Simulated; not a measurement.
# Al2Ru: how settings move the results, part 2 of 2

The task, for Al2Ru: sweep the SCF method.

DFT r2SCAN, scalar-relativistic, plane waves, PAW. Earlier steps stand in the parts before.

## (6) SCF method set to davidson

The input, input.yaml:

```yaml
crystal:
  lattice:
    - [0.0, 3.9898374997, 4.3915250777]
    - [2.3524746913, 0.0, 4.3915250777]
    - [2.3524746913, 3.9898374997, 0.0]
  atoms:
    - { symbol: Al, position: [0.07906103, 0.42093897, 0.07906103] }
    - { symbol: Al, position: [0.42093897, 0.07906103, 0.42093897] }
    - { symbol: Al, position: [0.17093897, 0.82906103, 0.17093897] }
    - { symbol: Al, position: [0.82906103, 0.17093897, 0.82906103] }
    - { symbol: Ru, position: [0.75, 0.75, 0.75] }
    - { symbol: Ru, position: [0.5, 0.5, 0.5] }
basis:
  ecutwfc: 500
kpoints:
  mp_grid: { grid: [10, 10, 10] }
hamiltonian:
  xc: r2scan
scf:
  occupations: { method: gaussian, width: 0.01 }
  eigensolver: { kind: davidson }
output:
  forces: true
  stress: true
  eigenvalues: true
```

Started as:

```console
$ dft run input.yaml --threads 1 --pin off --max-ram 2560MiB --backend cpu --events-out ev --progress --plain --runs-dir out
```

Log:

```text
Warning: RAYON_NUM_THREADS=1 ignored (pool sized by the plan → 1); use --threads N
Engine: dft, x86_64-unknown-linux-gnu
Pseudopotentials: kind: paw
Pseudopotential: Al, paw, valence charge 3, recommended cutoff 500 eV (meta_gga), Al.paw
Pseudopotential: Ru, paw, valence charge 16, recommended cutoff 500 eV (meta_gga), Ru.paw
Functional definition: r2SCAN
  parameter k0 = 0.174
  parameter k1 = 0.065
  parameter a1 = 4.9479
  exchange = r2scan_x(k0 = k0, k1 = k1, a1 = a1)
  correlation = r2scan_c
Crystal: 6 atoms, lattice volume = 82.438 Å³
Basis set: ecut = 500 eV, 2075 PW (Γ), exchange–correlation on 180×160×144 points (64 copies of the dense FFT grid, shifted against one another)
Bands: 28, of which v1, the nominal top of the filled ones, is band 22 counted from 1 (21 counted from 0)
Symmetry: 8 space group operations
Space group: Fddd (ITA 70), of the structure as read, at distance tolerance 4.4e-5 Å
k-points: 171 of 1000
Non-local potential: Al, projectors of the file, l = 0: 2, l = 1: 2, l = 2: 1
Non-local potential: Ru, projectors of the file, l = 0: 3, l = 1: 2, l = 2: 2, l = 3: 1
PAW form: soft (Blöchl's): semilocal exchange-correlation on the pseudo side does not see the compensation charge
PAW frozen core: Al, regenerated for the run's functional (the file was generated under x = pbe(κ = 0.804, μ = 0.2195149727645171), c = pbe(β = 0.06672455060314922))
PAW frozen core: Ru, regenerated for the run's functional (the file was generated under x = pbe(κ = 0.804, μ = 0.2195149727645171), c = pbe(β = 0.06672455060314922))
PAW one-centre angular grid: Al, 302 points (default); XC on 160 Gauss nodes
PAW one-centre angular grid: Ru, 590 points (default); XC on 160 Gauss nodes
Initial density: superposition of atomic densities (neutral atoms: chi_scale 0, normalization atom), corrected by the library's trained network
Initial wavefunctions: pseudopotential atomic-orbital guess
Functional: x = r2scan, c = r2scan; τ floored in thin density (d = 2e-4 eV/Å³)
SCF iter   1: F=—  HF=-13947.616705 eV  |F-HF|=—  |Δ(HF+E_count)|=         —  Δρ=6.35e-3  dr2=2.71e-2  dr2_τ=5.20e-2  ethr=1.77e-3  ⟨swp⟩=11.3  Hψ=23312  notcnv=1
preconditioner: auto → none  [insulator: Δε(μ)=0.148 eV  Ē_g=6.945 eV  σ=0.010 eV  W_gap=1.00  n_scr=16 (ndim 8)  ℏωp=21.6 eV  f_vac=0.000  D(μ)=0.00/eV (n_scr^D=0)  ε∞_Penn≈10.7]
SCF iter   2: F=—  HF=-13947.670052 eV  |F-HF|=—  |Δ(HF+E_count)|=   5.33e-2  Δρ=4.48e-3  dr2=1.53e-2  dr2_τ=1.17e-3  ethr=6.15e-5  ⟨swp⟩=5.7  Hψ=14358  notcnv=0  defer=94
SCF iter   3: F=—  HF=-13947.674284 eV  |F-HF|=—  |Δ(HF+E_count)|=   4.23e-3  Δρ=5.06e-3  dr2=3.71e-2  dr2_τ=2.99e-3  ethr=3.48e-5  ⟨swp⟩=4.5  Hψ=15484  notcnv=0  defer=16  recentre
iter 4 solved again at ethr=3.96e-7 eV; its pass at ethr=3.48e-5 eV (dr2=1.74e-4 eV) is discarded
SCF iter   4: F=—  HF=-13947.668241 eV  |F-HF|=—  |Δ(HF+E_count)|=   6.04e-3  Δρ=5.37e-4  dr2=1.83e-4  dr2_τ=8.66e-6  ethr=3.96e-7  ⟨swp⟩=3.8  Hψ=24323  notcnv=0  defer=2
SCF iter   5: F=—  HF=-13947.668248 eV  |F-HF|=—  |Δ(HF+E_count)|=   6.86e-6  Δρ=2.12e-4  dr2=2.05e-5  dr2_τ=1.56e-6  ethr=3.96e-7  ⟨swp⟩=2.2  Hψ=8266  notcnv=0
automatic band count: iteration 5 solves 26 bands in place of 28: the levels show a gap, and the empty bands left out lie too high to hold charge; the band table lists the bands solved (type scf.n_extra_bands for more)
SCF iter   6: F=—  HF=-13947.668264 eV  |F-HF|=—  |Δ(HF+E_count)|=   1.54e-5  Δρ=5.67e-5  dr2=3.44e-6  dr2_τ=1.96e-7  ethr=4.65e-8  ⟨swp⟩=4.1  Hψ=11932  notcnv=0
SCF iter   7: F=—  HF=-13947.668263 eV  |F-HF|=—  |Δ(HF+E_count)|=   2.37e-7  Δρ=1.66e-5  dr2=3.38e-7  dr2_τ=2.67e-8  ethr=7.82e-9  ⟨swp⟩=3.3  Hψ=10105  notcnv=0
SCF iter   8: F=—  HF=-13947.668263 eV  |F-HF|=—  |Δ(HF+E_count)|=   3.60e-8  Δρ=1.08e-5  dr2=1.70e-7  dr2_τ=5.70e-9  ethr=7.67e-10  ⟨swp⟩=3.0  Hψ=8926  notcnv=0
SCF iter   9: F=-13947.668263 eV  HF=-13947.668263 eV  |F-HF|=1.62e-8  |Δ(HF+E_count)|=   2.88e-8  Δρ=3.60e-6  dr2=1.89e-8  dr2_τ=5.93e-10  ethr=3.87e-10  ⟨swp⟩=2.7  Hψ=8435  notcnv=0
SCF 1 converged in 9 iterations: F = -13947.668263 eV  dr2 = 1.89e-8
  Residual-converged pass: ⟨swp⟩=3.2  Hψ=10651  notcnv=0  max |occ|·‖R‖ = 6.6e-6 eV (tolerance 6.7e-6 eV)  dr2=1.31e-8  dr2_τ=3.33e-10  dr2_onsite=3.39e-10  max |Δocc| = 1.7e-39
SCF converged after 9 iterations
Free energy (F): -13947.668263 eV
Harris-Foulkes:  -13947.668263 eV  (|F-HF|=1.62e-8)
Internal energy: -13947.668263 eV  (E = F + TS)
E sigma→0 (E₀):  -13947.668263 eV
Fermi energy:    14.199730 eV
--- Per-component energies (eV) ---
  E_band       = -320.979504
  E_kinetic    = 1133.886987
  E_local      = -4202.354385  (includes V_loc(G=0)·N_el)
  E_nonlocal   = 725.809091
  E_hartree    = 1559.240330
  E_xc         = -521.107995
  E_vxc        = -667.482962  (∫ρ·V_xc dr)
  E_paw        = -8852.372306  (= ΣΔE_a)
  E_vpaw       = -472.969837  (= ΣTr[D̂ρ^β])
  E_aug_tail   = 0.000178  (compensation charges beyond the density's cutoff)
  E_vtau       = 43.640413  (kinetic-family band-sum trace: ∫τ·v_τ [+ j·A + Jᵃ·Aᵃ] dr)
  E_ewald      = -3789.907819
  E_core_change = -0.862343  (= ΣΔE_core)
  E_smearing   = -0.000000  (= −TS)
  E_closure    = 0.000000  (closes the sum)
  Σ components = -13947.668263   (vs F -13947.668263, Δ=0.00e0)
--- Forces (eV/Å), atoms counted from 1 ---
  atom   1  Al     0.00000000    -0.00175850     0.00000000
  atom   2  Al     0.00000000     0.00175850     0.00000000
  atom   3  Al     0.00000000     0.00175850     0.00000000
  atom   4  Al     0.00000000    -0.00175850     0.00000000
  atom   5  Ru     0.00000000     0.00000000     0.00000000
  atom   6  Ru    -0.00000000     0.00000000     0.00000000
  max |Σ_I F_I| component: 0.00e0 eV/Å
--- Stress (GPa, compression-positive) ---
        0.103010       0.000000       0.000000
        0.000000      -0.002351       0.000000
        0.000000       0.000000       0.024173
  P = ⅓ Tr σ = 0.0416 GPa (0.416 kbar)
--- Band table (eV; the first three rows and the last of 171) ---
  k-point 0: bands = ["-60.6249", "-60.6106", "-29.9904", "-29.9070", "-29.8967", "-29.8431", "-29.8336", "-29.8311", "2.4681", "7.5913", "9.1743", "9.1852", "9.7299", "10.3640", "10.5059", "10.6062", "10.6788", "10.9859", "12.0061", "12.7631", "12.8863", "14.1130", "15.9624", "16.4815", "16.6309", "16.8356"]
  k-point 1: bands = ["-60.6246", "-60.6109", "-29.9893", "-29.9111", "-29.8939", "-29.8443", "-29.8329", "-29.8310", "2.5933", "7.5927", "8.7629", "9.2720", "9.4756", "10.4948", "10.5960", "10.7292", "10.8610", "11.0624", "11.9160", "12.7003", "12.8597", "13.5832", "15.8189", "16.0446", "16.5482", "16.7848"]
  k-point 2: bands = ["-60.6238", "-60.6116", "-29.9863", "-29.9184", "-29.8902", "-29.8465", "-29.8328", "-29.8298", "2.9633", "7.5428", "8.1567", "9.0178", "9.4807", "10.3914", "10.5188", "10.8797", "11.0813", "11.5862", "11.8342", "12.4457", "12.6783", "12.9025", "15.1171", "15.8756", "16.4529", "16.5654"]
  k-point 170: bands = ["-60.6177", "-60.6177", "-29.9452", "-29.9452", "-29.8861", "-29.8861", "-29.8216", "-29.8216", "4.5052", "4.5052", "8.6389", "8.6389", "10.1406", "10.1406", "10.4981", "10.4981", "11.7115", "11.7115", "12.4520", "12.4520", "12.7391", "12.7391", "16.4716", "16.4716", "16.7913", "16.7913"]
```

It took 50 s on 1 thread of Oxide Virtual Turin-like (Zen 5), shared host; peak memory 0.88 GiB.

Result: -2324.6114 eV/atom at zero smearing, pressure 0.04 GPa and a gap of 0.17 eV on the mesh.

## (7) What the SCF method changes

Broyden and MSR1 are mixers and start from plain atomic densities here; direct minimisation and the Davidson eigensolver start from the program's default start, so the two pairs are not like for like.

```
SCF method  converged  SCF cycles  energy above the lowest (meV/atom)  CPU time
   broyden        yes           8                                0.00      77 s
      msr1        yes           8                                0.00      45 s
direct-min        yes           5                                0.00      90 s
  davidson        yes           9                                0.00      50 s
```

The times were taken beside other jobs on the same host; read them as orders of magnitude.

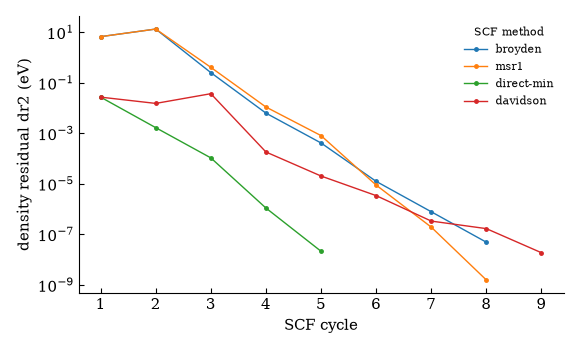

Density residual by cycle (the first 60 at most).

## (8) Results

What follows sums up all 2 parts.

```
                 quantity              value
fewest cycles, SCF method  5 with direct-min
```

In words: For the SCF method, the fewest cycles, 5, come with direct-min; the most, 9, with davidson. Cycles differ in cost: the least time, 45 s, goes to msr1, and the two pairs had different starts. All converged runs end on the same energy: here the setting changes the path, not the answer.
